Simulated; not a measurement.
# ZrO2 (Pca2_1):Te_O, thermodynamic levels from a 96-atom cell

Aim: at which Fermi levels does Te_O in ZrO2 (Pca2_1) change its charge? The model is a cell of 96 host atoms with 1 O taken out and 1 Te put in.

Calculated with an electronic-structure code; place-levels on PBEsol runs: charge-transition levels and formation energies with image-charge correction and potential alignment at the atomic sites; PAW set soft_1.

**1. The starting structure**

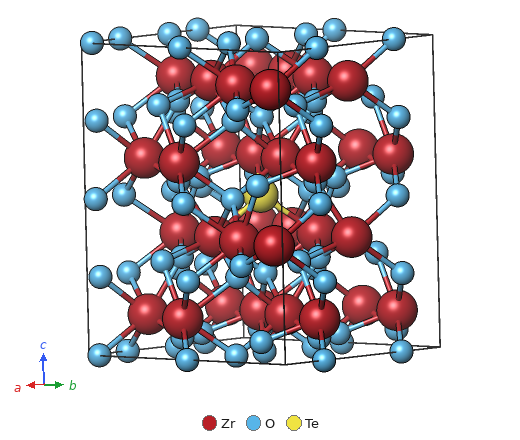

The starting structure, seen slightly off an axis (zirconium red, oxygen blue, tellurium yellow). Bonds to atoms that aren't drawn are left out. Some periodic images of atoms are drawn too.

The cell holds 96 atoms: 32 Zr, 63 O and 1 Te. Cell: a = 10.514 Å, b = 11.386 Å, c = 10.141 Å, α = 90.0°, β = 90.0°, γ = 62.5°. It derives from ZrO2 (space group Pca2_1). Nearest the centre at fractional (0.269, 0.731, 0.500): Te48 at 0.00 Å, Zr4 at 2.13 Å, Zr32 at 2.13 Å, Zr29 at 2.24 Å, Zr1 at 2.25 Å, O41 at 2.53 Å, O9 at 2.54 Å, O33 at 2.54 Å.

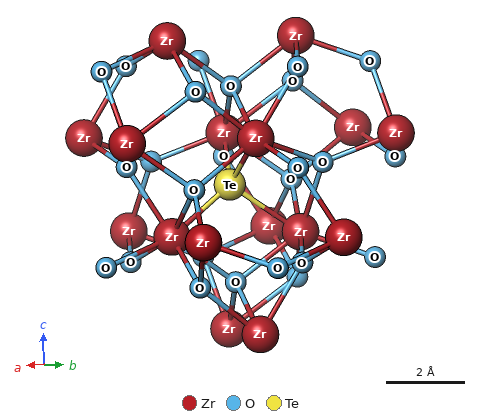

The atoms within 5 Å of the centre.

The host's dielectric constants go in as inputs: (5.41, 5.73, 5.43) for the electrons alone, (22.67, 29.02, 27.41) with the ions, from a response run on this crystal (DFPT, PBEsol) at that run's own cell.

The cell's shortest repeat is 10.1 Å.

**2. What was run first**

A transition level is the Fermi level at which two charge states cost the same, so each charge needs its own total energy, at its own relaxed structure.

Each atom starts 0.05 Å or so off its site in a random direction. Forces are taken at one point at (¼, ¼, ¼). The cell holds 1 electron more than the neutral one, with a uniform background that keeps it neutral on the whole. The electron count is odd, so at least one spin is unpaired; this run locks the moment at 1 μB.

The sampling was tested on the host first: at the k-points planned (1x1x1 shifted 0.25 0.25 0.25) its energy lies 0.000 eV an atom from the dense-mesh value, under the bound of 0.02 eV set for this test; that bounds the host's error, not the defect's.

One state's input; the others differ in charge, spin, start and seed, and in occupations where the table says so.

File qm1_M1.relax/input.yaml:

```yaml
crystal:
  lattice:
    - [10.51374464, 0.0, 0.0]
    - [5.25687232, 10.1001496, 0.0]
    - [0.0, 0.0, 10.14110943]
  atoms:
    - { symbol: Zr, position: [0.08243083, 0.86641349, 0.37366261] }
    - { symbol: Zr, position: [0.33243083, 0.36641349, 0.37366261] }
[... 1 atom line left out ...]
    - { symbol: Zr, position: [0.44884432, 0.63358651, 0.37366261] }
[... 4 atom lines left out ...]
    - { symbol: O, position: [0.2504575, 0.73094175, 0.25003859] }
[... 1 atom line left out ...]
    - { symbol: O, position: [0.20105873, 0.96502243, 0.30429929] }
    - { symbol: O, position: [0.45105873, 0.46502243, 0.30429929] }
    - { symbol: O, position: [0.16608115, 0.53497757, 0.30429929] }
[... 2 atom lines left out ...]
    - { symbol: O, position: [0.48139925, 0.76905825, 0.25003859] }
[... 12 atom lines left out ...]
    - { symbol: Zr, position: [0.16756917, 0.63358651, 0.62366261] }
[... 2 atom lines left out ...]
    - { symbol: Zr, position: [0.30115568, 0.86641349, 0.62366261] }
    - { symbol: O, position: [0.2504575, 0.73094175, 0.75003859] }
[... 6 atom lines left out ...]
    - { symbol: O, position: [0.48139925, 0.76905825, 0.75003859] }
    - { symbol: O, position: [0.08391885, 0.96502243, 0.55429929] }
    - { symbol: O, position: [0.33391885, 0.46502243, 0.55429929] }
    - { symbol: O, position: [-0.0004575, 0.76905825, 0.50003859] }
[... 2 atom lines left out ...]
    - { symbol: O, position: [0.29894127, 0.03497757, 0.55429929] }
[... 1 atom line left out ...]
    - { symbol: Te, position: [0.26860075, 0.73094175, 0.50003859] }
[... 15 atom lines left out ...]
    - { symbol: O, position: [0.98139925, 0.76905825, 0.25003859] }
[... 23 atom lines left out ...]
    - { symbol: O, position: [0.98139925, 0.76905825, 0.75003859] }
[... 2 atom lines left out ...]
    - { symbol: O, position: [0.4995425, 0.76905825, 0.50003859] }
[... 1 atom line left out ...]
    - { symbol: O, position: [0.54894127, 0.53497757, 0.55429929] }
[... 2 atom lines left out ...]
    - { symbol: O, position: [0.76860075, 0.73094175, 0.50003859] }
  host:
    repeats: [2, 1, 2]
    atoms:
      - { symbol: Zr, position: [0.16486166, 0.86641349, 0.74732522] }
      - { symbol: Zr, position: [0.66486166, 0.36641349, 0.74732522] }
      # ... 22 more atoms of the perfect host
total_charge: -1
basis:
  ecutwfc: 420
  xc_grid: 2
hamiltonian:
  xc: pbesol
  pseudopotentials: { kind: paw, paw: { folder: soft_1 }, xc_functional: pbe }
kpoints:
  mp_grid: { grid: [1, 1, 1], shift: [0.25, 0.25, 0.25] }
magnetization:
  spin_polarized: true
  initial_magnetization: 1
  spin_locking: { lock_magnetization: hard }
scf:
  occupations: { method: fixed }
  max_iter: 100
output:
  forces: true
  charged_corrections:
    epsilon: [5.41, 5.73, 5.43]
    static_epsilon: [22.67, 29.02, 27.41]
    defect_position: [0.268601, 0.730942, 0.500039]
relax:
  f_tol: 0.02
  max_steps: 80
  random_displacement: { amplitude: 0.05, seed: 4943 }
checkpoint:
  write: "../qm1_M1.relax.run"
  compress: false
  write_wavefunctions: true
  write_every: 100000
```

On the command line:

```sh
$ dft run input.yaml --threads 8 --pin off --max-ram 22609MiB --backend cpu --events-out ev --progress --plain --runs-dir out
```

Defect states can disperse in a cell of this size, so the energy is taken again at a 2×2×2 shifted mesh, on the relaxed structure.

The run of this state that the levels use, under PBEsol:

File qm1_M1.point/input.yaml:

```yaml
crystal:
  checkpoint: "../qm1_M1.relax.run"
  host: checkpoint
total_charge: -1
basis:
  ecutwfc: 420
  xc_grid: 2
hamiltonian:
  xc: pbesol
  pseudopotentials: { kind: paw, paw: { folder: soft_1 }, xc_functional: pbe }
kpoints:
  mp_grid: { grid: [2, 2, 2], shift: [0.5, 0.5, 0.5] }
magnetization:
  spin_polarized: true
  initial_magnetization: 1
  spin_locking: { lock_magnetization: hard }
scf:
  occupations: { method: fermi_dirac, width: 0.01 }
  max_iter: 100
output:
  forces: true
  eigenvalues: true
  charged_corrections:
    epsilon: [5.41, 5.73, 5.43]
    static_epsilon: [22.67, 29.02, 27.41]
    defect_position: [0.268601, 0.730942, 0.500039]
  eigenstates: { localisation: true }
  populations: true
  efg: {}
  band_densities: [{ bands: [v1, v1] }, { bands: [c1, c1] }]
  write_density: true
  write_potential: true
  volumetric_format: npy
checkpoint:
  read: "../qm1_M1.relax.run"
  write: "../qm1_M1.point.run"
  compress: false
  write_wavefunctions: false
  write_every: 100000
```

Relaxations under PBEsol at one point at (¼, ¼, ¼); times on 8 threads of Arm Neoverse V2, shared host:

```csv
charge,moment (μB),occupations,outcome,steps,largest displacement against the far atoms (Å),time
−1,1,fixed,converged,13,0.82,7.3 min
0,0,fixed,converged,13,0.85,3.8 min
+1,1,fixed,converged,11,0.71,7.1 min
```

Single points under PBEsol at a 2×2×2 shifted mesh; times on 8 threads of Arm Neoverse V2, shared host:

```csv
charge,moment (μB),occupations,outcome,time
−1,1,fermi-dirac,converged,5 min
0,0,fermi-dirac,converged,1.9 min
+1,1,fermi-dirac,converged,5.8 min
```

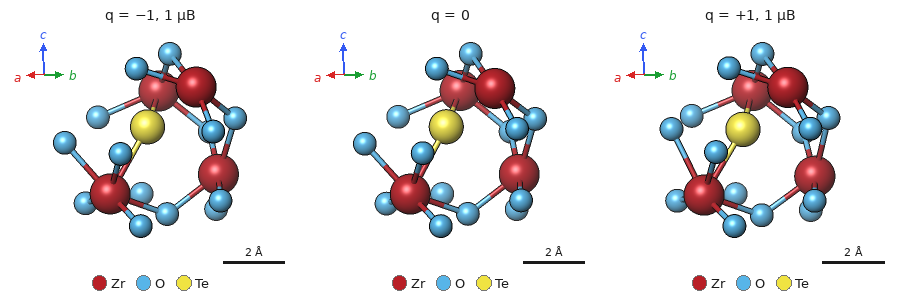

The structures near the centre after relaxation with PBEsol, by charge. Bonds to atoms that aren't drawn are left out.

Distances (Å) from Te48 to the nearest atoms after relaxation with PBEsol:

```csv
charge,moment (μB),1.,2.,3.,4.,5.,6.
−1,1,O 2.54,Zr 2.59,Zr 2.63,O 2.64,Zr 2.73,O 2.83
0,0,O 2.55,Zr 2.60,Zr 2.62,O 2.64,Zr 2.72,O 2.78
+1,1,O 2.40,O 2.57,Zr 2.58,O 2.63,Zr 2.64,Zr 2.70
```

**3. Levels against the band edges, PBEsol**

A charged cell interacts with its images and the background, and its potential has another zero than the host's. place-levels removes the first by a point-charge model, screened by the static dielectric constant since the ions have relaxed around the charge, and the second by comparing potentials at atoms far from the defect.

The host is a run of the defect-free crystal in the same cutoffs, grids and k-points, so that basis and sampling errors cancel in part in the differences. Its band edges come from a run of the primitive cell that searches the zone for them. The host is run in a cell of 24 atoms on a matching mesh. Chemical potentials are energies per atom of O (O2 molecule) and Te (trigonal tellurium), run with the same functional and cutoff.

File levels.point.yaml:

```yaml
host:
  run: host.point.run
  levels_from: { run: edges.point.run }
states: [qm1_M1.point.run, q0.point.run, qp1_M1.point.run]
geometry_from:
  qm1_M1.point.run: qm1_M1.relax.run
  q0.point.run: q0.relax.run
  qp1_M1.point.run: qp1_M1.relax.run
  host.point.run: host.relax.run
chemical_potentials:
  O:
    energy: -558.291301
    dataset: <sha256 of the dataset>
  Te:
    energy: -6901.600714
    dataset: <sha256 of the dataset>
epsilon: [5.41, 5.73, 5.43]
static_epsilon: [22.67, 29.02, 27.41]
vertical:
  - { from: qm1_M1.point.run, to: qm1_M1.point_neutral.run }
  - { from: qp1_M1.point.run, to: qp1_M1.point_neutral.run }
```

On the command line:

```sh
$ dft place-levels levels.point.yaml -- --threads 8 --pin off --max-ram 22609MiB
```

Numbers of over 12 decimals in the logs are rounded to 6 here.

Output:

```text
[... repeated set-up lines and file paths are left out, and long positions are rounded to six places ...]
(+1/0) 1.780 eV above the valence edge, 2.083 eV under the conduction edge
(0/-1) 3.571 eV above the valence edge, 0.291 eV under the conduction edge
formation energy of charge +1: +8.570 eV with the Fermi level at the valence edge
formation energy of charge 0: +10.350 eV with the Fermi level at the valence edge
formation energy of charge -1: +13.921 eV with the Fermi level at the valence edge
vertical -1 to 0: no energy, since no alignment is typed
  the change from vertical[0].from (qm1_M1.point.run) to vertical[0].to (qm1_M1.point_neutral.run): by its potential at epsilon [5.41, 5.73, 5.43] it stands at 0.236 0.075 0.744, with an rms radius of about 3.0 Å (1.4 2.0 1.8 Å across the planes of the cell's [...]
vertical +1 to 0: no energy, since no alignment is typed
  the change from vertical[1].from (qp1_M1.point.run) to vertical[1].to (qp1_M1.point_neutral.run): by its potential at epsilon [5.41, 5.73, 5.43] it stands at 0.329 0.684 0.530, with an rms radius of about 2.9 Å (2.0 1.7 1.1 Å across the planes of the cell's [...]
  edges by pbesol of host.levels_from (edges.point.run), its mesh sampled to repeats of 26.28 Å (the valence edge +0.123 eV and the conduction edge -0.031 eV from those of the host's own run), gap 3.863 eV; the host is sampled to repeats of 22.77 Å
  the defect's cells are sampled to repeats of 22.77 Å, like sampling
  charge +1: -174529.9348 eV with its correction of +0.328 eV, at epsilon [22.67, 29.02, 27.41], aligned at sites: +0.2518 eV, mean over 52 atomic sites at or beyond 5.07 Å from the defect at [0.2686, 0.7309, 0.5000], with +0.000000 for the charge's moments [...]
  charge 0: +0.000 eV for its dipole among its images, +0.000 omitted
  charge -1: -174502.2986 eV with its correction of -0.243 eV, at epsilon [22.67, 29.02, 27.41], aligned at sites: +0.3197 eV, mean over 52 atomic sites at or beyond 5.07 Å from the defect at [0.2686, 0.7309, 0.5000], with +0.000000 for the charge's moments [...]
  of states[2] (qp1_M1.point.run): it parts from the run at its places by a charge that spreads by about 2 Å along one vector (1.6 Å or more is wide), by its potential at epsilon [5.41, 5.73, 5.43], taken for that of held ions (one typed too small widens it), [...]
  of states[1] (q0.point.run): its displacements don't fall off away from the defect: farther atoms stand 0.098 Å off the host's places. [...]
  of states[0] (qm1_M1.point.run): it parts from the run at its places by a charge that spreads by about 2 Å along one vector (1.7 Å or more is wide), by its potential at epsilon [5.41, 5.73, 5.43], taken for that of held ions (one typed too small widens it), [...]
  of vertical[0].from (qm1_M1.point.run): its displacements don't fall off away from the defect: farther atoms stand 0.091 Å off the host's places. [...]
  of vertical[0].to (qm1_M1.point_neutral.run): its displacements don't fall off away from the defect: farther atoms stand 0.091 Å off the host's places. [...]
  of vertical[1].from (qp1_M1.point.run): its displacements don't fall off away from the defect: farther atoms stand 0.078 Å off the host's places. [...]
  of vertical[1].to (qp1_M1.point_neutral.run): its displacements don't fall off away from the defect: farther atoms stand 0.078 Å off the host's places. [...]
```

Run time: 0.39 s. Hardware: 8 threads of Arm Neoverse V2, shared host.

Under PBEsol the gap is 3.86 eV, (+1/0) 1.78, (0/−1) 3.57 eV.

Levels between the charges placed, in eV above the valence top:

```csv
,gap (eV),(+1/0),(0/−1)
PBEsol,3.86,1.78,3.57
```

Corrections by state:

```csv
charge,moment (μB),image terms and alignment (eV),band filling (eV),ε used,"over the lowest of its charge, as the program ranks them, band filling apart (eV)"
+1,1.0,0.328,-,"principal values (22.67, 27.41, 29.02)",0.000
0,0.0,0.000,-,-,0.000
−1,1.0,-0.243,-,"principal values (22.67, 27.41, 29.02)",0.000
```

The charged structures listed were also run neutral, and place-levels reads from each pair, by the potential or the spins, how wide the charge is by which they differ; that can be the carrier of either run.

```csv
charge,rms radius (Å),spread where it is widest against the cell (Å),wide from (Å),reading
+1,2.9,2.03,1.62,wide
−1,3.0,1.99,1.75,wide
```

The neutral runs of these pairs need not share the spin of the lowest neutral state, and very wide values only mean spread over the cell.

From the program's caveats on the states, each cut to its opening words:

- charge +1 (1 μB): it parts from the run at its places by a charge that spreads by about 2 Å along one vector (1.6 Å or more is wide), by its potential at epsilon [5.41, 5.73, [...]
- charge +1 (1 μB): its displacements don't fall off away from the defect: farther atoms stand 0.078 Å off the host's places
- charge 0: its displacements don't fall off away from the defect: farther atoms stand 0.098 Å off the host's places
- charge −1 (1 μB): it parts from the run at its places by a charge that spreads by about 2 Å along one vector (1.7 Å or more is wide), by its potential at epsilon [5.41, 5.73, [...]
- charge −1 (1 μB): its displacements don't fall off away from the defect: farther atoms stand 0.091 Å off the host's places

The host's formation energy from the elements is -3.504 eV per atom; it sets how far the chemical potentials can move.

Limit set by the element alone; other compounds of these elements are not counted. Chemical potentials from the elements' reference states: O 0.00 eV, Zr -10.51 eV, Te 0.00 eV. Formation energies (O-rich), with the Fermi level at the valence top and at the conduction bottom (gap 3.86 eV):

```csv
charge,at valence top (eV),at conduction bottom (eV),correction included (eV)
+1,8.57,12.43,0.33
0,10.35,10.35,0.00
−1,13.92,10.06,-0.24
```

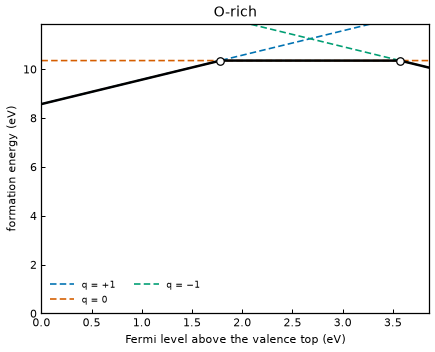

Formation energy against Fermi level; the thick line follows the lowest charge state and circles mark the transition levels.

(Continued in part 2 of 2.)

[Logs are printed without paths, hosts, clocks, repeated set-up lines and the standing remarks that a program may print on its own settings, such as how far it seeks lower states.]

[Hosts, paths, dates, database ids (printed as entryN), source tags and the programs' standing remarks are cut or masked in the printed files.]

[Where a table of states has a column of steps, it counts the stored structures, which are thinned; the runs took as many ionic steps or more.]

[A defect's name tells the site on which it was built; relaxed atoms can leave that site.]

[For some hosts the program warned that the k-mesh of the response run may be too coarse for force constants and the static dielectric constant; such warnings are not shown here.]
